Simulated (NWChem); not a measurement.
**H2 (SMILES [H][H]): levels of theory compared**

Aim: a comparison of 6 runs (wB97X/aug-cc-pVTZ, B2PLYP/aug-cc-pVTZ, BHLYP/aug-cc-pVTZ, BLYP/aug-cc-pVTZ, M06-2X/aug-cc-pVTZ, TPSS/aug-cc-pVTZ) of H2. 

The calculation is run with NWChem 7.3.0.

3 further runs of the same task are left out: 3 set aside as unsound or not needed.

**Experimental background.**

H₂ is two protons held by a single σ bond made of one electron pair, and its light nuclei make zero-point motion and isotopic mass matter in almost every measured energy. Coulomb explosion imaging of a supersonic jet gives an equilibrium distance of 1.34 a.u., from a Morse fit to the measured potential [9]. This is unusually short against the accepted value of about 1.4 a.u. and is a poor test of a calculated bond length.

The strength of the bond has been measured very precisely in D₂. Laser spectroscopy of a supersonic beam gives an adiabatic ionization energy of 124745.39374 ± 0.00003 cm⁻¹ between rovibrational ground levels, and a thermochemical cycle then gives D₀ = 36748.36228 ± 0.00003 cm⁻¹ for the centroid of the N = 0 level [5]. The static well depth of D₂ is greater than D₀ by the zero-point energy, roughly 0.19 eV. The static adiabatic ionization energy lies above the measured one by roughly 0.09 eV, because the ion is more weakly bound and has less zero-point energy.

Rotation of H₂ appears in the Raman spectrum of para-enriched gas at about 3 bar and room temperature, with lines at 355 (J = 0→2), 586 (1→3), 812 (2→4) and 1032 cm⁻¹ (3→5) [6]. High in the ground-state well, the v = 11 levels of H₂ with J = 1, 3, 4 and 5 lie at 32937.7554 ± 0.0016, 33186.4791 ± 0.0016, 33380.1025 ± 0.0033 and 33615.5371 ± 0.0018 cm⁻¹ above v = 0, J = 0; they were extracted from two-photon EF–X transitions using known EF level energies [7]. They test the anharmonic part of the potential, not a harmonic frequency.

Electronic excitation weakens the bond. In VUV absorption of D₂, the B state has its v = 0 and v = 1 levels (J = 0) at 90633.47 and 91575.79 cm⁻¹ above the ground level, each ± 0.03 cm⁻¹ [4], a much smaller vibrational spacing than in the ground state. The C ¹Πᵤ⁻ level with v = 0, J = 1 lies at 99424.672 ± 0.006 cm⁻¹, an earlier laser value quoted in [4]. The Q(1) line of the D–X (0,0) band of D₂ is at 113162.66 ± 0.06 cm⁻¹ [8].

Electron energy loss shows broader envelopes. Fits averaged over beam energies of 14–25 keV put the main excitation peak at 12.67 ± 0.02 eV in H₂ and 12.80 ± 0.04 eV in D₂, for gas at about 30 K [2]. A fit with three excitation peaks at 18.6 keV, on gas with 96 % D₂, gives 11.793 ± 0.020, 12.730 ± 0.005 and 14.875 ± 0.011 eV [3]. The two D₂ values near 12.8 eV are not the same quantity: the first is the only excitation peak in its fit, the second is one of three.

The closed shell interacts only weakly with rare gases. At room temperature, the second virial coefficient of the deuteron shielding of dilute D₂, after subtraction of an estimated bulk susceptibility term, is −0.55 ± 0.20 in He, 0.27 ± 0.09 in Ne and −3.78 ± 0.62 ppm mL/mol in Ar [1]. The Ne value is a small difference of two large terms and is opposite in sign to the calculated −0.38 ppm mL/mol, so its sign is not secure.

Sources

[1] "Weak intermolecular interactions in gas-phase NMR" (2011, arXiv:1107.5261)
[2] "Electron scattering on hydrogen and deuterium molecules at 14-25 keV by the "Troitsk nu-mass" experiment" (2016, arXiv:1603.04243)
[3] "Precision measurement of the electron energy-loss function in tritium and deuterium gas for the KATRIN experiment" (2021, arXiv:2105.06930)
[4] "VUV Fourier-transform absorption study of the Lyman and Werner bands in D2" (2012, arXiv:1204.3024)
[5] "Improved Ionization and Dissociation Energies of the Deuterium Molecule" (2022, arXiv:2202.00532)
[6] "Reconversion of Parahydrogen Gas in Surfactant-Coated Glass NMR Tubes" (2023, doi:10.3390/molecules28052329)
[7] "Precision measurements and test of molecular theory in highly excited vibrational states of H2 (v = 11)" (2016, doi:10.1007/s00340-016-6570-1)
[8] "VUV Spectroscopic Study of the D^1\Pi State of Molecular Deuterium" (2013, arXiv:1301.0415)
[9] "Determination of the He-He, Ne-Ne, Ar-Ar, and H$_{2}$ interaction potential by wave function imaging" (2018, arXiv:1802.02787)

The runs below aren't set against these values.

### Step 1. Starting point

H2: 2 atoms, total charge 0, spin state singlet. SMILES: `[H][H]`. The shape is that of a PBE0-D4/def2-TZVP optimisation.

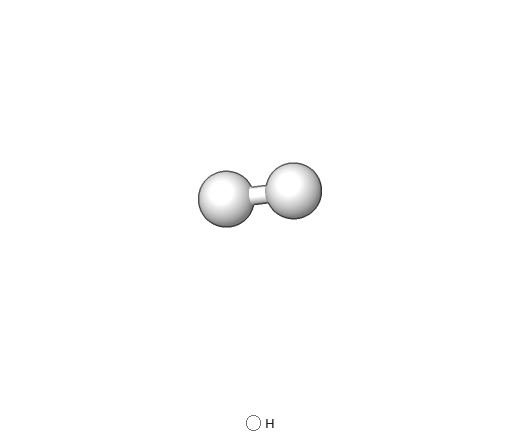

The structure, seen from a chosen angle (hydrogen white).

### Step 2. Energy and gradient at wB97X/aug-cc-pVTZ (run 1)

Input file a.nw:

```
start a
memory total 2200 mb

geometry noautosym nocenter noautoz
   H        0.319300      -0.099200       0.165500
   H       -0.319300       0.099200      -0.165500
end

basis spherical bse
   H library aug-cc-pVTZ
end

dft
   xc wb97x
   mult 1
   grid xfine
   convergence energy 1e-08
   maxiter 100
   mulliken
   print low
end

task dft gradient
```

Launch:

```bash
nwchem a.nw > a.out
```

The program printed:

```text
[...]
 d= 0,ls=0.0,diis     1     -1.1708070114 -1.88D+00  9.45D-04  1.13D-02     1.0
[...]
 d= 0,ls=0.0,diis     6     -1.1724058926 -1.83D-11  2.13D-08  5.25D-13     4.7
         Total DFT energy =       -1.172405892556
      One electron energy =       -2.498121706263
           Coulomb energy =        1.312703264048
    Exchange-Corr. energy =       -0.696201742730
 Nuclear repulsion energy =        0.709214292389
[...]
      Total Density - Mulliken Population Analysis
     ---------------------------------------------
    Atom       Charge   Shell Charges
 -----------   ------   -------------------------------------------------------
    1 H    1     1.00   0.26  0.51  0.22  0.00  0.00  0.00  0.00  0.00 -0.00
    2 H    1     1.00   0.26  0.51  0.22  0.00  0.00  0.00  0.00  0.00 -0.00
[...]
                         DFT ENERGY GRADIENTS
    atom               coordinates                        gradient
                 x          y          z           x          y          z
   1 H       0.603390  -0.187461   0.312750    0.001617  -0.000502   0.000838
   2 H      -0.603390   0.187461  -0.312750   -0.001617   0.000502  -0.000838
 Task  times  cpu:        5.9s     wall:        5.9s
 Total times  cpu:        5.9s     wall:        5.9s
```

It took 6.6 s on 1 thread of Intel Xeon Platinum 8488C (Sapphire Rapids), shared host; peak memory 0.11 GiB.

### Step 3. The energy at B2PLYP/aug-cc-pVTZ (run 2)

Input file struct.nw:

```
start struct
memory total 2200 mb
geometry units angstrom noautosym nocenter noautoz
  H      0.319300    -0.099200     0.165500
  H     -0.319300     0.099200    -0.165500
end
basis spherical bse
  H library aug-cc-pVTZ
end
dft
  xc hfexch 0.53 becke88 0.47 lyp 0.73 mp2 0.27
  dftmp2 semidirect
  mult 1
  grid xfine
  convergence energy 1e-08
  maxiter 100
  mulliken
  print medium
end
task dft energy
```

Launch:

```bash
nwchem struct.nw > struct.out
```

The program printed:

```text
[...]
          Wavefunction type:  closed shell.
          No. of atoms     :     2
          No. of electrons :     2
[...]
          Charge           :     0
          Spin multiplicity:     1
[...]
          AO basis - number of functions:    46
[...]
              XC Information
              --------------
                     Hartree-Fock (Exact) Exchange  0.530
                    Becke 1988 Exchange Functional  0.470
              Lee-Yang-Parr Correlation Functional  0.730
[...]
 d= 0,ls=0.0,diis     1     -1.1582939404 -1.87D+00  8.82D-04  9.69D-03     0.3
[...]
 d= 0,ls=0.0,diis     5     -1.1597895564 -4.68D-11  2.01D-08  5.90D-13     1.4
         Total DFT energy =       -1.159789556423
      One electron energy =       -2.498236235754
           Coulomb energy =        1.312662049649
    Exchange-Corr. energy =       -0.683429662707
 Nuclear repulsion energy =        0.709214292389
[...]
      Total Density - Mulliken Population Analysis
     ---------------------------------------------
    Atom       Charge   Shell Charges
 -----------   ------   -------------------------------------------------------
    1 H    1     1.00   0.26  0.50  0.22  0.00  0.00  0.01  0.00  0.00 -0.00
    2 H    1     1.00   0.26  0.50  0.22  0.00  0.00  0.01  0.00  0.00 -0.00
[...]
  Basis functions       =     46
[...]
```

Wall time 2 s (1 thread of Intel Xeon Platinum 8488C (Sapphire Rapids), shared host); peak memory 0.11 GiB.

Runs 3 to 4 aren't shown in full; the table further down has their settings and results.

### Step 4. Energy and gradient at M06-2X/aug-cc-pVTZ (run 5)

Input file run.py:

```python
from ase import Atoms
from ase.calculators.nwchem import NWChem

mol = Atoms(['H', 'H'], positions=[
    [0.319300, -0.099200, 0.165500],
    [-0.319300, 0.099200, -0.165500],
])

calc = NWChem(
    label='a',
    theory='dft',
    memory='2200 mb',
    basis='aug-cc-pVTZ',
    basispar='spherical bse',
    dft={'xc': 'm06-2x', 'mult': '1', 'grid': 'xfine', 'convergence': 'energy 1e-08', 'iterations': '100', 'mulliken': None},
)
mol.calc = calc

forces = mol.get_forces()
e = mol.get_potential_energy()
print(f"E = {e:.6f} eV")
print("forces (eV/A):")
for s, f in zip(mol.symbols, forces):
    print(f"{s:2s} {f[0]:10.5f} {f[1]:10.5f} {f[2]:10.5f}")
print("dipole (e A):", mol.get_dipole_moment().round(4))
```

Launch:

```bash
export ASE_NWCHEM_COMMAND="nwchem PREFIX.nwi > PREFIX.nwo"
python run.py
```

The program printed:

```text
E = -31.806034 eV
forces (eV/A):
H    -0.22019    0.06839   -0.11416
H     0.22019   -0.06839    0.11416
dipole (e A): [0. 0. 0.]
```

The calculator wrote a.nwi:

```
title "a"

permanent_dir a

scratch_dir a

start a

geometry units angstrom nocenter noautosym noautoz
  H  3.1929999999999997e-01 -9.9199999999999997e-02 1.6550000000000001e-01
  H  -3.1929999999999997e-01 9.9199999999999997e-02 -1.6550000000000001e-01
end

memory 2200 mb

basis spherical bse noprint
   * library aug-cc-pVTZ
end

dft
  xc m06-2x
  mult 1
  grid xfine
  convergence energy 1e-08
  iterations 100
  mulliken
end

task dft gradient
```

a.nwo:

```text
Northwest Computational Chemistry Package (NWChem) 7.3.0
             --------------------------------------------------------

           Job information
           ---------------

    nwchem branch   = 7.3.0
    use scalapack   = T
    input           = a.nwi
    prefix          = a.
    data base       = a/a.db
    status          = startup
    nproc           =        1

           Memory information
           ------------------

[... 5 lines left out ...]
    hardfail = no
[... 59 lines left out ...]
  convergence criterion.
[... 38 lines left out ...]
          Spatial weights used:  Erf1
[... 32 lines left out ...]
 1-e energy   =      -2.213931
[... 39 lines left out ...]
           Coulomb energy =        1.316423927371
[... 396 lines left out ...]
          Convergence on density requested:  1.00D-05
[... 24 lines left out ...]
          total energy or number of iterations.
[... 33 lines left out ...]
                 ----------------------------------------
                 |  Time  |  1-e(secs)   |  2-e(secs)   |
                 ----------------------------------------
                 |  CPU   |       0.00   |       0.04   |
                 ----------------------------------------
                 |  WALL  |       0.00   |       0.04   |
                 ----------------------------------------

 Task  times  cpu:        2.6s     wall:        2.6s
 Total times  cpu:        2.6s     wall:        2.6s
```

Run time: 3.9 s. Hardware: 1 thread of Intel Xeon Platinum 8488C (Sapphire Rapids), shared host; peak memory 0.11 GiB.

### Step 5. Energy and gradient at TPSS/aug-cc-pVTZ (run 6)

Input file h2.nw:

```
start h2
title "H2 TPSS"
memory stack 880 mb heap 220 mb global 1100 mb
charge 0

geometry units angstrom noautosym nocenter noautoz
  H     0.319300   -0.099200    0.165500
  H    -0.319300    0.099200   -0.165500
end

basis spherical bse
  * library aug-cc-pVTZ
end

dft
  xc xtpss03 ctpss03
  mult 1
  grid xfine
  convergence energy 1e-08
  iterations 100
  mulliken
end

task dft gradient
```

Launch:

```bash
nwchem h2.nw > h2.out
```

The program printed:

```text
[...]
          Wavefunction type:  closed shell.
          No. of atoms     :     2
          No. of electrons :     2
[...]
          Charge           :     0
          Spin multiplicity:     1
[...]
          AO basis - number of functions:    46
[...]
              XC Information
              --------------
                  TPSS metaGGA Exchange Functional  1.000
             TPSS03 metaGGA Correlation Functional  1.000
[...]
 d= 0,ls=0.0,diis     1     -1.1775474336 -1.89D+00  1.55D-03  1.20D-02     0.4
[...]
 d= 0,ls=0.0,diis     5     -1.1798276553 -3.87D-10  1.27D-08  3.38D-12     2.0
         Total DFT energy =       -1.179827655287
      One electron energy =       -2.502314367010
           Coulomb energy =        1.321303841861
    Exchange-Corr. energy =       -0.708031422526
 Nuclear repulsion energy =        0.709214292389
[...]
      Total Density - Mulliken Population Analysis
     ---------------------------------------------
    Atom       Charge   Shell Charges
 -----------   ------   -------------------------------------------------------
    1 H    1     1.00   0.26  0.51  0.21  0.00  0.00  0.01  0.00  0.00  0.00
    2 H    1     1.00   0.26  0.51  0.21  0.00  0.00  0.01  0.00  0.00  0.00
[...]
  wavefunction    = closed shell
                         DFT ENERGY GRADIENTS
    atom               coordinates                        gradient
                 x          y          z           x          y          z
   1 H       0.603390  -0.187461   0.312750    0.001626  -0.000505   0.000843
   2 H      -0.603390   0.187461  -0.312750   -0.001626   0.000505  -0.000843
[...]
```

It took 3.3 s on 1 thread of Intel Xeon Platinum 8488C (Sapphire Rapids), shared host; peak memory 0.11 GiB.

### Step 6. The series

| run | level | task | frozen core orbitals | energy (Eh) | largest force (eV/Å) | wall time |
| --- | --- | --- | --- | --- | --- | --- |
| 1 | wB97X/aug-cc-pVTZ | gradient | – | -1.172406 | 0.097 | 6.6 s |
| 2 | B2PLYP/aug-cc-pVTZ | energy | 0 | -1.170052 | – | 2 s |
| 3 | BHLYP/aug-cc-pVTZ | gradient | – | -1.170063 | 0.335 | 2.6 s |
| 4 | BLYP/aug-cc-pVTZ | gradient | – | -1.169608 | 0.021 | 2.6 s |
| 5 | M06-2X/aug-cc-pVTZ | gradient | – | -1.168850 | 0.257 | 3.9 s |
| 6 | TPSS/aug-cc-pVTZ | gradient | – | -1.179828 | 0.098 | 3.3 s |

### Step 7. Outcome

```
                       quantity        value
            run 6: total energy  -1.17983 Eh
           run 6: dipole moment       0.00 D
             run 6: HOMO energy    -10.70 eV
             run 6: LUMO energy      0.42 eV
           run 6: HOMO–LUMO gap     11.12 eV
run 6: largest force on an atom   0.098 eV/Å
```

Over runs 2, 3, 4, 5, 6 the HOMO–LUMO gap runs from 10.47 eV (BLYP/aug-cc-pVTZ) to 14.52 eV (B2PLYP/aug-cc-pVTZ). A double hybrid's value is that of its SCF part. Totals of different functionals can't be ranked against each other. All runs together took 21 s, the longest 6.6 s.
